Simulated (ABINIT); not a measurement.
**Ag (Silver): phonons and their coupling to the electrons**

Wanted: the coupling constant λ of Ag (Silver) at ambient pressure.

Calculated with ABINIT 10.8.3; DFT PBEsol, scalar-relativistic, plane waves, PseudoDojo norm-conserving pseudopotentials.

## (1) The starting structure

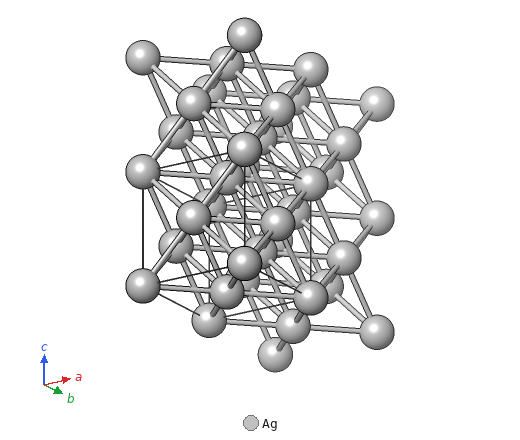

Start, viewed from a free direction; silver light grey. 1×2×2 cells are drawn. This picture shows the conventional cell, with its axes. Some periodic images of atoms are drawn too.

## (2) A first look

A first run with smearing and empty bands tells whether the crystal has a gap, which decides between fixed occupations and smearing later on.

probe.abi reads:

```
# ground state
tolvrs 1.0d-08
prtden 1
prtwf 1

# basis, mesh and filling
ecut 37.0
ngkpt 8 8 8
nshiftk 1
shiftk 0.0 0.0 0.0
istwfk *1
occopt 7
tsmear 0.005
nband 16
nstep 100
diemac 9.0
prtebands 0
prtgsr 0

# cell and atoms
acell 5.459200992 5.459200992 5.459200992
rprim 
    0.0 0.7071067812 0.7071067812
    0.7071067812 0.0 0.7071067812
    0.7071067812 0.7071067812 0.0
ntypat 1
znucl 47
natom 1
typat 1
xred 
    0.0 0.0 0.0
pp_dirpath "./pseudo"
pseudos "Ag.upf"
```

On the command line:

```bash
$ OMP_NUM_THREADS=1 mpirun -n 8 abinit probe.abi > probe.log
```

Numbers of over 12 decimals in the logs are rounded to 6 here.

probe.abo, the main output file:

```text
[banners, grids, parts of the stress and lines that vanish by symmetry left out]
- input  file    -> probe.abi
- output file    -> probe.abo
- root for input  files -> probei
[...]
Symmetries : space group Fm -3 m (#225); Bravais cF (face-center cubic)
[...]
mpw =        1254          nfft =       27000          nkpt =          29
[...]
== DATASET  1 ==================================================================
[...]
cutoff_energies: {ecut:  37.0, pawecutdg:  -1.0, }
[...]
ETOT  1  -154.84363765800    -1.548E+02 1.149E-01 6.550E+01
 ETOT  2  -154.86702720630    -2.339E-02 5.213E-03 9.101E+01
 ETOT  3  -154.89657783068    -2.955E-02 1.066E-03 1.292E-02
 ETOT  4  -154.89658443246    -6.602E-06 1.444E-03 5.822E-04
 ETOT  5  -154.89658458308    -1.506E-07 4.140E-04 7.304E-06
 ETOT  6  -154.89658458459    -1.512E-09 3.566E-04 2.841E-07
 ETOT  7  -154.89658458467    -7.196E-11 1.619E-04 1.513E-09
 At SCF step    7       vres2   =  1.51E-09 < tolvrs=  1.00E-08 =>converged.
[...]
sigma(1 1)=  1.33038293E-04  sigma(3 2)=  0.00000000E+00
  sigma(2 2)=  1.33038293E-04  sigma(3 1)=  0.00000000E+00
  sigma(3 3)=  1.33038293E-04  sigma(2 1)=  0.00000000E+00
[...]
convergence: {deltae: -7.196E-11, res2:  1.513E-09, residm:  1.619E-04, diffor: null, }
etotal    :  -1.54896585E+02
[...]
sigma(1 1)=  1.33038293E-04  sigma(3 2)=  0.00000000E+00
  sigma(2 2)=  1.33038293E-04  sigma(3 1)=  0.00000000E+00
  sigma(3 3)=  1.33038293E-04  sigma(2 1)=  0.00000000E+00
[...]
- sigma(1 1)=  3.91412171E+00  sigma(3 2)=  0.00000000E+00
- sigma(2 2)=  3.91412171E+00  sigma(3 1)=  0.00000000E+00
- sigma(3 3)=  3.91412171E+00  sigma(2 1)=  0.00000000E+00
[...]
fcart     -0.0000000000E+00 -0.0000000000E+00 -0.0000000000E+00
           strten      1.3303829278E-04  1.3303829278E-04  1.3303829278E-04
================================================================================

[key lines of the parts left out:]
pressure_GPa:  -3.9141E+00
```

The job ended after 3.6 s (8 MPI ranks of AMD EPYC 7B13 (Zen 3), shared host).

This step gave:

```yaml
volume_per_atom: 17.05 Å³
pressure: -3.914 GPa
gap_on_the_k_mesh: 0 eV
```

No gap opens on this mesh, so smearing is kept; the printed pressure holds the stress of the finite basis too.

## (3) Relaxation

The harmonic expansion needs vanishing forces, and a free crystal bears no stress, so cell and atoms are brought to rest. Stress is more sensitive to the basis than forces are: the last 3 Ha under the cutoff are smoothed with ecutsm, and the cutoff is raised above that of the later runs.

relax.abi reads:

```
# relaxation
ionmov 2
optcell 2
dilatmx 1.08
ntime 40
tolmxf 1.0d-05
tolvrs 1.0d-14
prtwf 0
prtden 0
chksymtnons 0

# basis, mesh and filling
ecut 46.0
ecutsm 3.0
ngkpt 12 12 12
nshiftk 1
shiftk 0.0 0.0 0.0
istwfk *1
occopt 7
tsmear 0.01
nband 16
nstep 100
diemac 1000000.0
prtebands 0
prtgsr 0

# cell and atoms
acell 5.459200992 5.459200992 5.459200992
rprim 
    0.0 0.7071067812 0.7071067812
    0.7071067812 0.0 0.7071067812
    0.7071067812 0.7071067812 0.0
ntypat 1
znucl 47
natom 1
typat 1
xred 
    0.0 0.0 0.0
pp_dirpath "./pseudo"
pseudos "Ag.upf"
```

On the command line:

```bash
$ OMP_NUM_THREADS=1 mpirun -n 8 abinit relax.abi > relax.log
```

relax.abo, the main output file:

```text
[banners, grids, parts of the stress and lines that vanish by symmetry left out]
- input  file    -> relax.abi
- output file    -> relax.abo
- root for input  files -> relaxi
[...]
Symmetries : space group Fm -3 m (#225); Bravais cF (face-center cubic)
[...]
mpw =        2200          nfft =       64000          nkpt =          72
[...]
== DATASET  1 ==================================================================
[...]
cutoff_energies: {ecut:  46.0, pawecutdg:  -1.0, }
[...]
ETOT  1  -154.83924185406    -1.548E+02 1.359E-01 1.499E+02
 ETOT  2  -154.87435708866    -3.512E-02 4.112E-03 1.729E+02
 ETOT  3  -154.89816819689    -2.381E-02 3.382E-03 3.643E-02
 ETOT  4  -154.89817614901    -7.952E-06 4.023E-03 7.409E-04
 ETOT  5  -154.89817619645    -4.743E-08 1.430E-03 1.252E-05
[...]
At SCF step   10       vres2   =  2.45E-17 < tolvrs=  1.00E-14 =>converged.
[...]
sigma(1 1)=  8.39746405E-05  sigma(3 2)=  0.00000000E+00
  sigma(2 2)=  8.39746405E-05  sigma(3 1)=  0.00000000E+00
  sigma(3 3)=  8.39746405E-05  sigma(2 1)=  0.00000000E+00
[...]
convergence: {deltae:  4.235E-12, res2:  2.452E-17, residm:  1.652E-04, diffor: null, }
etotal    :  -1.54898176E+02
[...]
ETOT  1  -154.89526016942    -1.549E+02 5.569E-02 2.526E+01
[...]
At SCF step    9       vres2   =  3.05E-16 < tolvrs=  1.00E-14 =>converged.
[...]
sigma(1 1)=  5.66928101E-05  sigma(3 2)=  0.00000000E+00
  sigma(2 2)=  5.66928101E-05  sigma(3 1)=  0.00000000E+00
  sigma(3 3)=  5.66928101E-05  sigma(2 1)=  0.00000000E+00
[...]
convergence: {deltae:  6.253E-12, res2:  3.052E-16, residm:  2.236E-03, diffor: null, }
etotal    :  -1.54898237E+02
[...]
ETOT  1  -154.88668114465    -1.549E+02 8.655E-04 1.003E+02
[...]
At SCF step   10       vres2   =  1.04E-18 < tolvrs=  1.00E-14 =>converged.
[...]
sigma(1 1)= -2.79414508E-06  sigma(3 2)=  0.00000000E+00
  sigma(2 2)= -2.79414508E-06  sigma(3 1)=  0.00000000E+00
  sigma(3 3)= -2.79414508E-06  sigma(2 1)=  0.00000000E+00
[...]
convergence: {deltae: -8.328E-12, res2:  1.038E-18, residm:  6.132E-07, diffor: null, }
etotal    :  -1.54898285E+02
[...]
ETOT  1  -154.89825838147    -1.549E+02 4.711E-07 2.291E-01
[...]
ETOT  7  -154.89828541256     1.029E-11 6.110E-07 2.829E-13
 ETOT  8  -154.89828541257    -1.305E-11 3.412E-07 4.748E-16
 At SCF step    8       vres2   =  4.75E-16 < tolvrs=  1.00E-14 =>converged.
[...]
sigma(1 1)=  8.46626958E-08  sigma(3 2)=  0.00000000E+00
  sigma(2 2)=  8.46626958E-08  sigma(3 1)=  0.00000000E+00
  sigma(3 3)=  8.46626958E-08  sigma(2 1)=  0.00000000E+00
[...]
convergence: {deltae: -1.305E-11, res2:  4.748E-16, residm:  3.412E-07, diffor: null, }
etotal    :  -1.54898285E+02
[...]
At Broyd/MD step   4, gradients are converged :
[...]
sigma(1 1)=  8.46626958E-08  sigma(3 2)=  0.00000000E+00
  sigma(2 2)=  8.46626958E-08  sigma(3 1)=  0.00000000E+00
  sigma(3 3)=  8.46626958E-08  sigma(2 1)=  0.00000000E+00
[...]
- sigma(1 1)=  2.49086251E-03  sigma(3 2)=  0.00000000E+00
- sigma(2 2)=  2.49086251E-03  sigma(3 1)=  0.00000000E+00
- sigma(3 3)=  2.49086251E-03  sigma(2 1)=  0.00000000E+00
[...]
fcart     -0.0000000000E+00 -0.0000000000E+00 -0.0000000000E+00
           strten      8.4662695826E-08  8.4662695791E-08  8.4662695805E-08
================================================================================

[key lines of the parts left out:]
pressure_GPa:  -2.4909E-03
Total energy (etotal) [Ha]= -1.54898285412572E+02
```

Elapsed: 37 s, on 8 MPI ranks.

Step by step:

```
step  energy less that of the first step (eV)  largest force (eV/Å)  volume (Å³)
   1                                   0.0000                0.0000        17.05
   2                                  -0.0017                0.0000        16.92
   3                                  -0.0030                0.0000        16.66
   4                                  -0.0030                0.0000        16.67
```

```
conventional cell, symmetrised  before  after  change
                         a (Å)   4.085  4.055  -0.7 %
                         b (Å)   4.085  4.055  -0.7 %
                         c (Å)   4.085  4.055  -0.7 %
              volume (Å³/atom)   17.05  16.67  -2.2 %
```

Final coordinates:

```
Ag
1.0
     0.00000    2.02764    2.02764
     2.02764    0.00000    2.02764
     2.02764    2.02764    0.00000
Ag
1
Direct
  0.00000 0.00000 0.00000
```

Numbers from this step:

| Item | Value |
| --- | --- |
| volume per atom | 16.67 Å³ |
| pressure | -0.002491 GPa |

The volume changes by -2.2 % in this run and stands -2.2 % from the first cell.

## (4) Ground state

The response is built on these wavefunctions, so the potential is converged far more tightly than an energy would need. Smearing stays on, as the first look found no gap above 0.3 eV.

gs.abi reads:

```
# ground state
tolvrs 1.0d-16
prtden 1
prtwf 1

# basis, mesh and filling
ecut 37.0
ngkpt 12 12 12
nshiftk 1
shiftk 0.0 0.0 0.0
istwfk *1
occopt 7
tsmear 0.01
nband 16
nstep 100
diemac 1000000.0
prtebands 0
prtgsr 0

# cell and atoms
acell 5.418814084 5.418814084 5.418814084
rprim 
    0.0 0.7071067812 0.7071067812
    0.7071067812 0.0 0.7071067812
    0.7071067812 0.7071067812 0.0
ntypat 1
znucl 47
natom 1
typat 1
xred 
    0.0 0.0 0.0
pp_dirpath "./pseudo"
pseudos "Ag.upf"
```

On the command line:

```bash
$ OMP_NUM_THREADS=1 mpirun -n 8 abinit gs.abi > gs.log
```

gs.abo, the main output file:

```text
[banners, grids, parts of the stress and lines that vanish by symmetry left out]
- input  file    -> gs.abi
- output file    -> gs.abo
- root for input  files -> gsi
[...]
Symmetries : space group Fm -3 m (#225); Bravais cF (face-center cubic)
[...]
mpw =        1243          nfft =       27000          nkpt =          72
[...]
== DATASET  1 ==================================================================
[...]
cutoff_energies: {ecut:  37.0, pawecutdg:  -1.0, }
[...]
ETOT  1  -154.84473994403    -1.548E+02 9.926E-02 6.619E+01
 ETOT  2  -154.87280346049    -2.806E-02 1.213E-02 7.741E+01
 ETOT  3  -154.89776017844    -2.496E-02 2.039E-03 8.180E-03
 ETOT  4  -154.89776481114    -4.633E-06 2.339E-03 2.259E-04
 ETOT  5  -154.89776483662    -2.548E-08 2.878E-04 5.250E-06
[...]
ETOT  9  -154.89776483733     5.059E-12 1.786E-04 7.804E-16
 ETOT 10  -154.89776483734    -3.496E-12 1.446E-04 1.066E-17
 At SCF step   10       vres2   =  1.07E-17 < tolvrs=  1.00E-16 =>converged.
[...]
sigma(1 1)=  6.65090754E-05  sigma(3 2)=  0.00000000E+00
  sigma(2 2)=  6.65090754E-05  sigma(3 1)=  0.00000000E+00
  sigma(3 3)=  6.65090754E-05  sigma(2 1)=  0.00000000E+00
[...]
convergence: {deltae: -3.496E-12, res2:  1.066E-17, residm:  1.446E-04, diffor: null, }
etotal    :  -1.54897765E+02
[...]
sigma(1 1)=  6.65090754E-05  sigma(3 2)=  0.00000000E+00
  sigma(2 2)=  6.65090754E-05  sigma(3 1)=  0.00000000E+00
  sigma(3 3)=  6.65090754E-05  sigma(2 1)=  0.00000000E+00
[...]
- sigma(1 1)=  1.95676456E+00  sigma(3 2)=  0.00000000E+00
- sigma(2 2)=  1.95676456E+00  sigma(3 1)=  0.00000000E+00
- sigma(3 3)=  1.95676456E+00  sigma(2 1)=  0.00000000E+00
[...]
fcart     -0.0000000000E+00 -0.0000000000E+00 -0.0000000000E+00
           strten      6.6509075447E-05  6.6509075447E-05  6.6509075447E-05
================================================================================

[key lines of the parts left out:]
pressure_GPa:  -1.9568E+00
```

Wall time 6.9 s (8 MPI ranks); 53 s of CPU time.

Numbers from this step:

| Item | Value |
| --- | --- |
| pressure | -1.957 GPa |

The cell stands at -2.0 GPa: the relaxation ran with a smoothed and higher cutoff, and the difference is a stress of the finite basis.

[end of part 1 of 5]

[Host names and launcher messages were left out of these logs when they were recorded.]

[Logs are printed without paths, hosts, clocks, repeated set-up lines and the standing remarks that a program may print on its own settings, such as how far it seeks lower states.]

[Hosts, paths, dates, database ids (printed as entryN), source tags and the programs' standing remarks are cut or masked in the printed files.]
